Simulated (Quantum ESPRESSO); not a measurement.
# LiTaO3 (R3c): modes at Γ and the response to a field, part 2 of 3

Aim: the zone-centre modes of LiTaO3 (R3c).

Quantum ESPRESSO 7.5; DFT LDA, scalar-relativistic, plane waves, PseudoDojo norm-conserving pseudopotentials.

So far. Step 2 (A probe with smearing): A gap of 3.8 eV opens on this mesh, so the crystal is taken as an insulator; the start stands at -8.4 GPa. Step 4 (Self-consistent run for the response): The cell stands at -0.036 GPa, close enough for phonons. The relaxed cell has a = 5.059, c = 13.612 Å (conventional setting).

## Step 5: Linear response at Γ

At q = 0 one unit cell holds all displacements; symmetry groups them into irreducible representations that are solved one by one. The response to a field gives ε∞ and the Born charges, which polar modes need.

File ph.in:

```
phonons
 &inputph
    prefix='x',
    outdir='./tmp',
    fildyn='g.dyn',
    tr2_ph=1.0d-18,
    epsil=.true.,
 /
0.000000000000 0.000000000000 0.000000000000
```

Started as:

```console
$ OMP_NUM_THREADS=1 mpirun -n 4 ph.x -nk 4 -in ph.in > ph.out
```

The log of the run:

```text
[banners, grids, parts of the stress and lines that vanish by symmetry left out]
[banner, memory and clock lines left out]
Program PHONON v.7.5

[...]
Exchange-correlation= PW
                           (   1   4   0   0   0   0   0)
[...]
kinetic-energy cut-off    =      84.0000  Ry
     charge density cut-off    =     336.0000  Ry
     convergence threshold     =      1.0E-18
[...]
Exchange-correlation= PW
                           (   1   4   0   0   0   0   0)
[...]
q = (   0.0000000   0.0000000   0.0000000 )
      7 Sym.Ops. (with q -> -q+G )
     G cutoff =  885.0546  (  70683 G-vectors)     FFT grid: ( 60, 60, 60)
     number of k points=     6
[...]
Mode symmetry, C_3v (3m)   point group:
[...]
Dielectric constant
[...]
End of electric fields calculation
          Dielectric constant in cartesian axis
          (       5.046933481      -0.000000000      -0.000000000 )
          (       0.000000000       5.046933479       0.000000000 )
          (       0.000000000       0.000000000       5.311783321 )
          Effective charges (d Force / dE) in cartesian axis without acoustic sum rule applied (asr)
           atom    1  Li    Mean Z*:        1.10684
      Ex  (        1.14835       -0.16776        0.00000 )
      Ey  (        0.16776        1.14835       -0.00000 )
      Ez  (       -0.00000        0.00000        1.02381 )
           atom    2  Li    Mean Z*:        1.10684
      Ex  (        1.14835        0.16776        0.00000 )
      Ey  (       -0.16776        1.14835       -0.00000 )
      Ez  (        0.00000       -0.00000        1.02381 )
           atom    3  Ta    Mean Z*:        7.31571
      Ex  (        7.26236        1.52491        0.00000 )
      Ey  (       -1.52491        7.26236        0.00000 )
      Ez  (        0.00000       -0.00000        7.42241 )
           atom    4  Ta    Mean Z*:        7.31571
      Ex  (        7.26236       -1.52491        0.00000 )
      Ey  (        1.52491        7.26236        0.00000 )
      Ez  (       -0.00000       -0.00000        7.42241 )
           atom    5  O     Mean Z*:       -2.81778
      Ex  (       -1.69022        0.16210        0.10520 )
      Ey  (        0.18468       -3.92352       -1.83483 )
      Ez  (        0.16443       -1.85754       -2.83960 )
           atom    6  O     Mean Z*:       -2.81778
      Ex  (       -3.21503       -1.06504        1.53641 )
      Ey  (       -1.04245       -2.39870        1.00852 )
      Ez  (        1.52646        1.07117       -2.83960 )
           atom    7  O     Mean Z*:       -2.81778
      Ex  (       -3.51536        0.86906       -1.64161 )
      Ey  (        0.89164       -2.09838        0.82631 )
      Ez  (       -1.69089        0.78637       -2.83960 )
           atom    8  O     Mean Z*:       -2.81778
      Ex  (       -3.51536       -0.86906        1.64161 )
      Ey  (       -0.89164       -2.09838        0.82631 )
      Ez  (        1.69089        0.78637       -2.83960 )
           atom    9  O     Mean Z*:       -2.81778
      Ex  (       -1.69022       -0.16210       -0.10520 )
      Ey  (       -0.18468       -3.92352       -1.83483 )
      Ez  (       -0.16443       -1.85754       -2.83960 )
           atom   10  O     Mean Z*:       -2.81778
      Ex  (       -3.21503        1.06504       -1.53641 )
      Ey  (        1.04245       -2.39870        1.00852 )
      Ez  (       -1.52646        1.07117       -2.83960 )
          Effective charges Sum: Mean:       -0.06159
[...]
Effective charges (d Force / dE) in cartesian axis with asr applied:
           atom    1  Li    Mean Z*:        1.11300
[...]
atom    2  Li    Mean Z*:        1.11300
[...]
atom    3  Ta    Mean Z*:        7.32187
[...]
atom    4  Ta    Mean Z*:        7.32187
[...]
atom    5  O     Mean Z*:       -2.81162
[...]
atom    6  O     Mean Z*:       -2.81162
[...]
atom    7  O     Mean Z*:       -2.81162
[...]
atom    8  O     Mean Z*:       -2.81162
[...]
atom    9  O     Mean Z*:       -2.81162
[...]
atom   10  O     Mean Z*:       -2.81162
[...]
Representation #   1 mode #   1
[...]
End of self-consistent calculation
     Convergence has been achieved
     Representation #   2 mode #   2
[...]
End of self-consistent calculation
     Convergence has been achieved
     Representation #   3 mode #   3
[...]
End of self-consistent calculation
     Convergence has been achieved
     Representation #   4 mode #   4
[...]
End of self-consistent calculation
     Convergence has been achieved
[...]
Convergence has been achieved
[...]
Convergence has been achieved
[...]
Convergence has been achieved
[...]
Convergence has been achieved
     Representation #   9 mode #   9
[...]
Convergence has been achieved
     Representation #  10 mode #  10
[...]
Convergence has been achieved
     Representation #  11 modes #  11  12
[...]
Convergence has been achieved
     Representation #  12 modes #  13  14
[...]
Convergence has been achieved
     Representation #  13 modes #  15  16
[...]
Convergence has been achieved
     Representation #  14 modes #  17  18
[...]
Convergence has been achieved
[...]
Convergence has been achieved
[...]
Convergence has been achieved
[...]
Convergence has been achieved
[...]
Convergence has been achieved
     Representation #  19 modes #  27  28
[...]
End of self-consistent calculation
     Convergence has been achieved
     Representation #  20 modes #  29  30
[...]
End of self-consistent calculation
     Convergence has been achieved
[...]
Dielectric constant in cartesian axis
          (       5.046933481      -0.000000000      -0.000000000 )
          (       0.000000000       5.046933479       0.000000000 )
          (       0.000000000       0.000000000       5.311783321 )
          Effective charges (d Force / dE) in cartesian axis without acoustic sum rule applied (asr)
           atom    1  Li    Mean Z*:        1.10684
      Ex  (        1.14835       -0.16776        0.00000 )
      Ey  (        0.16776        1.14835       -0.00000 )
      Ez  (       -0.00000        0.00000        1.02381 )
           atom    2  Li    Mean Z*:        1.10684
      Ex  (        1.14835        0.16776        0.00000 )
      Ey  (       -0.16776        1.14835       -0.00000 )
      Ez  (        0.00000       -0.00000        1.02381 )
           atom    3  Ta    Mean Z*:        7.31571
      Ex  (        7.26236        1.52491        0.00000 )
      Ey  (       -1.52491        7.26236        0.00000 )
      Ez  (        0.00000       -0.00000        7.42241 )
           atom    4  Ta    Mean Z*:        7.31571
      Ex  (        7.26236       -1.52491        0.00000 )
      Ey  (        1.52491        7.26236        0.00000 )
      Ez  (       -0.00000       -0.00000        7.42241 )
           atom    5  O     Mean Z*:       -2.81778
      Ex  (       -1.69022        0.16210        0.10520 )
      Ey  (        0.18468       -3.92352       -1.83483 )
      Ez  (        0.16443       -1.85754       -2.83960 )
           atom    6  O     Mean Z*:       -2.81778
      Ex  (       -3.21503       -1.06504        1.53641 )
      Ey  (       -1.04245       -2.39870        1.00852 )
      Ez  (        1.52646        1.07117       -2.83960 )
           atom    7  O     Mean Z*:       -2.81778
      Ex  (       -3.51536        0.86906       -1.64161 )
      Ey  (        0.89164       -2.09838        0.82631 )
      Ez  (       -1.69089        0.78637       -2.83960 )
           atom    8  O     Mean Z*:       -2.81778
      Ex  (       -3.51536       -0.86906        1.64161 )
      Ey  (       -0.89164       -2.09838        0.82631 )
      Ez  (        1.69089        0.78637       -2.83960 )
           atom    9  O     Mean Z*:       -2.81778
      Ex  (       -1.69022       -0.16210       -0.10520 )
      Ey  (       -0.18468       -3.92352       -1.83483 )
      Ez  (       -0.16443       -1.85754       -2.83960 )
           atom   10  O     Mean Z*:       -2.81778
      Ex  (       -3.21503        1.06504       -1.53641 )
      Ey  (        1.04245       -2.39870        1.00852 )
      Ez  (       -1.52646        1.07117       -2.83960 )
          Effective charges Sum: Mean:       -0.06159
[...]
Effective charges (d Force / dE) in cartesian axis with asr applied:
           atom    1  Li    Mean Z*:        1.11300
[...]
atom    2  Li    Mean Z*:        1.11300
[...]
atom    3  Ta    Mean Z*:        7.32187
[...]
atom    4  Ta    Mean Z*:        7.32187
[...]
atom    5  O     Mean Z*:       -2.81162
[...]
atom    6  O     Mean Z*:       -2.81162
[...]
atom    7  O     Mean Z*:       -2.81162
[...]
atom    8  O     Mean Z*:       -2.81162
[...]
atom    9  O     Mean Z*:       -2.81162
[...]
atom   10  O     Mean Z*:       -2.81162
[...]
q = (    0.000000000   0.000000000   0.000000000 )
[...]
freq (    1) =      -0.015058 [THz] =      -0.502295 [cm-1]
     freq (    2) =       0.022873 [THz] =       0.762966 [cm-1]
     freq (    3) =       0.022873 [THz] =       0.762966 [cm-1]
     freq (    4) =       4.311133 [THz] =     143.803908 [cm-1]
     freq (    5) =       4.311133 [THz] =     143.803908 [cm-1]
     freq (    6) =       5.385988 [THz] =     179.657209 [cm-1]
     freq (    7) =       5.825919 [THz] =     194.331737 [cm-1]
     freq (    8) =       5.825919 [THz] =     194.331737 [cm-1]
     freq (    9) =       6.481930 [THz] =     216.213920 [cm-1]
     freq (   10) =       7.613431 [THz] =     253.956724 [cm-1]
     freq (   11) =       7.613431 [THz] =     253.956724 [cm-1]
     freq (   12) =       8.201806 [THz] =     273.582796 [cm-1]
     freq (   13) =       8.743416 [THz] =     291.648954 [cm-1]
     freq (   14) =       9.741114 [THz] =     324.928588 [cm-1]
[...]
freq (   23) =      13.875550 [THz] =     462.838535 [cm-1]
     freq (   24) =      13.875550 [THz] =     462.838535 [cm-1]
     freq (   25) =      17.905090 [THz] =     597.249513 [cm-1]
     freq (   26) =      17.905090 [THz] =     597.249513 [cm-1]
     freq (   27) =      17.938150 [THz] =     598.352283 [cm-1]
     freq (   28) =      20.555403 [THz] =     685.654430 [cm-1]
     freq (   29) =      20.555403 [THz] =     685.654431 [cm-1]
     freq (   30) =      27.776228 [THz] =     926.515226 [cm-1]
[...]
Mode symmetry, C_3v (3m)   point group:
     freq (   1-   1) =         -0.5  [cm-1]   --> A_1  L_1        I+R
     freq (   2-   3) =          0.8  [cm-1]   --> E    L_3        I+R
     freq (   4-   5) =        143.8  [cm-1]   --> E    L_3        I+R
     freq (   6-   6) =        179.7  [cm-1]   --> A_2  L_2
     freq (   7-   8) =        194.3  [cm-1]   --> E    L_3        I+R
     freq (   9-   9) =        216.2  [cm-1]   --> A_1  L_1        I+R
     freq (  10-  11) =        254.0  [cm-1]   --> E    L_3        I+R
     freq (  12-  12) =        273.6  [cm-1]   --> A_1  L_1        I+R
     freq (  13-  13) =        291.6  [cm-1]   --> A_2  L_2
     freq (  14-  15) =        324.9  [cm-1]   --> E    L_3        I+R
     freq (  16-  16) =        381.8  [cm-1]   --> A_1  L_1        I+R
     freq (  17-  18) =        386.9  [cm-1]   --> E    L_3        I+R
     freq (  19-  19) =        397.9  [cm-1]   --> A_2  L_2
     freq (  20-  21) =        399.6  [cm-1]   --> E    L_3        I+R
     freq (  22-  22) =        454.1  [cm-1]   --> A_2  L_2
     freq (  23-  24) =        462.8  [cm-1]   --> E    L_3        I+R
     freq (  25-  26) =        597.2  [cm-1]   --> E    L_3        I+R
     freq (  27-  27) =        598.4  [cm-1]   --> A_1  L_1        I+R
     freq (  28-  29) =        685.7  [cm-1]   --> E    L_3        I+R
     freq (  30-  30) =        926.5  [cm-1]   --> A_2  L_2
```

The job ended after 44 min (4 MPI ranks of Arm Neoverse V1, shared host).

This step gave:

- miss of the charge sum rule: 0.1452 e
- largest acoustic frequency at the zone centre before the sum rule: 0.76 cm⁻¹
- highest optical zone-centre mode (no LO-TO term): 926.5 cm⁻¹
- lowest optical zone-centre mode: 143.8 cm⁻¹
- mean high-frequency dielectric constant: 5.135
- largest Born charge in size (third of the trace): 7.316 e

Born charge (rows field, columns displacement), before the sum rule (e), principal values of the symmetric part by kind of site:

```tsv
atom	atoms with these values	low	middle	high	mean
Li1	2	1.02	1.15	1.15	1.11
Ta3	2	7.26	7.26	7.42	7.32
O5	6	-5.32	-1.68	-1.46	-2.82
```

In full for O5:

```
-1.69  0.16  0.11
 0.18 -3.92 -1.83
 0.16 -1.86 -2.84
```

High-frequency dielectric tensor:

```
5.05 0.00 0.00
0.00 5.05 0.00
0.00 0.00 5.31
```

The acoustic modes at Γ come out as far as 0.8 cm⁻¹ from zero, where they should vanish, a small numerical error; the Born charges miss their sum rule by 0.15 e, too much: mesh or cutoff is short for the field response.

## Step 6: Zone-centre analysis

A rigid shift of the crystal must cost nothing, but grids and finite bases break this; the acoustic sum rule is imposed before the matrix is diagonalised again. With Born charges the intensities follow, and the static dielectric tensor.

File dynmat.in:

```
 &input
    fildyn='g.dyn',
    asr='crystal',
    fileig='dynmat.eig',
    lperm=.true.,
 /
```

Started as:

```console
$ dynmat.x -in dynmat.in > dynmat.out
```

The log of the run:

```text
[banners, grids, parts of the stress and lines that vanish by symmetry left out]
[banner, memory and clock lines left out]
Program DYNMAT v.7.5

     Reading Dynamical Matrix from file g.dyn
     ...Force constants read
     ...epsilon and Z* read
     Acoustic Sum Rule: || Z*(ASR) - Z*(orig)|| =    4.675348E-02
     Acoustic Sum Rule: ||dyn(ASR) - dyn(orig)||=    1.953791E-05
     A direction for q was not specified:TO-LO splitting will be absent

     Polarizability (A^3 units)
     multiply by 0.420450 for Clausius-Mossotti correction
        32.393125    0.000000    0.000000
        -0.000000   32.393125    0.000000
        -0.000000    0.000000   34.513079

     IR activities are in (D/A)^2/amu units

# mode   [cm-1]    [THz]      IR
    1     -0.00   -0.0000    0.0000
    2     -0.00   -0.0000    0.0000
    3      0.00    0.0000    0.0000
    4    143.80    4.3111   21.1819
    5    143.80    4.3111   21.1819
    6    179.66    5.3860    0.0000
    7    194.33    5.8259    0.2275
    8    194.33    5.8259    0.2275
    9    216.22    6.4820   57.6956
   10    253.96    7.6134   12.4784
   11    253.96    7.6134   12.4784
   12    273.58    8.2018    0.6775
   13    291.65    8.7434    0.0000
   14    324.93    9.7411   13.0821
[...]
24    462.84   13.8755    0.7761
   25    597.25   17.9051   48.2744
   26    597.25   17.9051   48.2744
   27    598.35   17.9381   60.5696
   28    685.65   20.5554    0.2128
   29    685.65   20.5554    0.2128
   30    926.52   27.7762    0.0000

Electronic dielectric permittivity tensor (relative, adimensional)
         5.046933    0.000000    0.000000
        -0.000000    5.046933    0.000000
        -0.000000    0.000000    5.311783

 ... with zone-center polar mode contributions
        39.474605   -0.000000   -0.000000
        -0.000000   39.474602   -0.000001
        -0.000000   -0.000001   35.473522

[end of the log left out, with the tail of the file of modes that dynmat.x writes under the same name]
```

Elapsed: 0.48 s, on 1 thread.

This step gave:

```
mean static dielectric constant : 38.14
```

Unit eigenvectors of the mass-weighted matrix after the sum rule; no LO-TO term. Modes at Γ, with each element's share of the kinetic energy:

```tsv
mode	frequency (cm⁻¹)	Li %	Ta %	O %
1	0.0	3	77	20
2	0.0	3	77	20
3	0.0	3	77	20
4	143.8	1	55	44
5	143.8	1	55	44
6	179.7	27	64	9
7	194.3	9	24	67
8	194.3	9	24	67
9	216.2	2	17	81
10	254.0	2	4	94
11	254.0	2	4	94
12	273.6	94	5	1
13	291.6	54	13	34
14	324.9	23	29	47
15	324.9	23	29	47
16	381.8	0	0	100
17	386.9	72	3	25
18	386.9	72	3	25
19	397.9	4	20	75
20	399.6	89	3	8
21	399.6	89	3	8
22	454.2	15	2	83
23	462.8	1	0	99
24	462.8	1	0	99
25	597.2	0	1	98
26	597.2	0	1	98
27	598.4	1	1	98
28	685.6	0	3	97
29	685.6	0	3	97
30	926.5	0	0	100
```

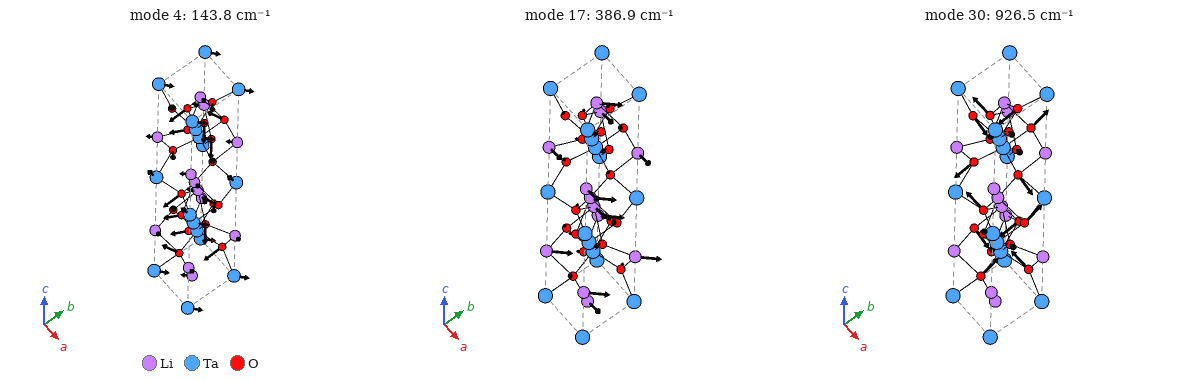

Displacement patterns of modes 4, 17 and 30 at Γ; arrows are exaggerated. Bonds to atoms that aren't drawn are left out. Some periodic images of atoms are drawn too.

Degenerate modes summed, no LO-TO term. Infrared lines, with heights relative to the strongest:

```tsv
position (cm⁻¹)	lines merged	IR intensity, relative
144	2	44
180	1	0.0
194	2	0.5
216	1	60
254	2	26
274	1	0.7
292	1	0.0
325	2	27
382	1	1.5
387	2	39
398	1	0.0
400	2	3.4
454	1	0.0
463	2	1.6
597	2	100
598	1	63
686	2	0.4
927	1	0.0
```

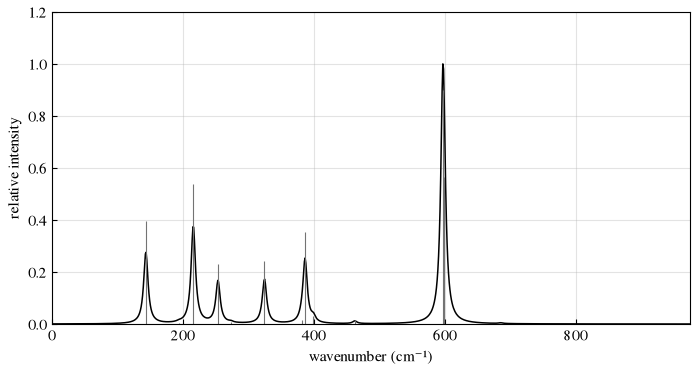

The infrared spectrum, broadened with Lorentzians of width 8 cm⁻¹; bars mark the lines.

Static dielectric tensor (ions relaxed, fixed cell):

```
39.47  0.00  0.00
 0.00 39.47  0.00
 0.00  0.00 35.47
```

The rule moves no optical mode by more than 0.1 cm⁻¹.

## Step 7: Sum rules set otherwise (asr no)

Without the rule the raw error of the acoustic modes shows.

File dynmat.in:

```
 &input
    fildyn='g.dyn',
    asr='no',
    fileig='dynmat.eig',
    lperm=.true.,
 /
```

Started as:

```console
$ dynmat.x -in dynmat.in > dynmat.out
```

The log of the run:

```text
[banners, grids, parts of the stress and lines that vanish by symmetry left out]
[banner, memory and clock lines left out]
Program DYNMAT v.7.5

     Reading Dynamical Matrix from file g.dyn
     ...Force constants read
     ...epsilon and Z* read
     A direction for q was not specified:TO-LO splitting will be absent

     Polarizability (A^3 units)
     multiply by 0.420450 for Clausius-Mossotti correction
        32.393125    0.000000    0.000000
        -0.000000   32.393125    0.000000
        -0.000000    0.000000   34.513079

     IR activities are in (D/A)^2/amu units

# mode   [cm-1]    [THz]      IR
    1     -0.50   -0.0151    0.0010
    2      0.76    0.0228    0.0000
    3      0.76    0.0229    0.0000
    4    143.80    4.3111   21.2067
    5    143.80    4.3111   21.2067
    6    179.66    5.3860    0.0000
    7    194.33    5.8259    0.2269
    8    194.33    5.8259    0.2269
    9    216.21    6.4819   58.1189
   10    253.96    7.6134   12.4895
   11    253.96    7.6134   12.4895
   12    273.58    8.2018    0.6169
   13    291.65    8.7434    0.0000
   14    324.93    9.7411   13.1146
[...]
24    462.84   13.8756    0.7753
   25    597.25   17.9051   48.2887
   26    597.25   17.9051   48.2887
   27    598.35   17.9382   60.6657
   28    685.65   20.5554    0.2135
   29    685.65   20.5554    0.2135
   30    926.52   27.7762    0.0000

Electronic dielectric permittivity tensor (relative, adimensional)
         5.046933    0.000000    0.000000
        -0.000000    5.046933    0.000000
        -0.000000    0.000000    5.311783

 ... with zone-center polar mode contributions
        39.506631   -0.000000   -0.000000
        -0.000000   39.506634   -0.000001
        -0.000000   -0.000001   35.654377

  )
[end of the log left out, with the tail of the file of modes that dynmat.x writes under the same name]
```

Run time: 0.46 s. Hardware: 1 thread.

Numbers from this step:

| Property | Result |
| --- | --- |
| mean static dielectric constant | 38.22 |

Zone-centre frequencies as printed; negative means imaginary. Modes:

```tsv
mode	frequency (cm⁻¹)
1	-0.5
2	0.76
3	0.76
4	143.8
5	143.8
6	179.7
7	194.3
8	194.3
9	216.2
10	254
11	254
12	273.6
13	291.6
14	324.9
15	324.9
16	381.8
17	386.9
18	386.9
19	397.9
20	399.6
21	399.6
22	454.1
23	462.8
24	462.8
25	597.2
26	597.2
27	598.4
28	685.6
29	685.6
30	926.5
```

Against the first rule no mode moves by more than 0.8 cm⁻¹.

[end of part 2 of 3]

[Host names and launcher messages were left out of these logs when they were recorded.]

[Logs are printed without paths, hosts, clocks, repeated set-up lines and the standing remarks that a program may print on its own settings, such as how far it seeks lower states.]

[Hosts, paths, dates, database ids (printed as entryN), source tags and the programs' standing remarks are cut or masked in the printed files.]
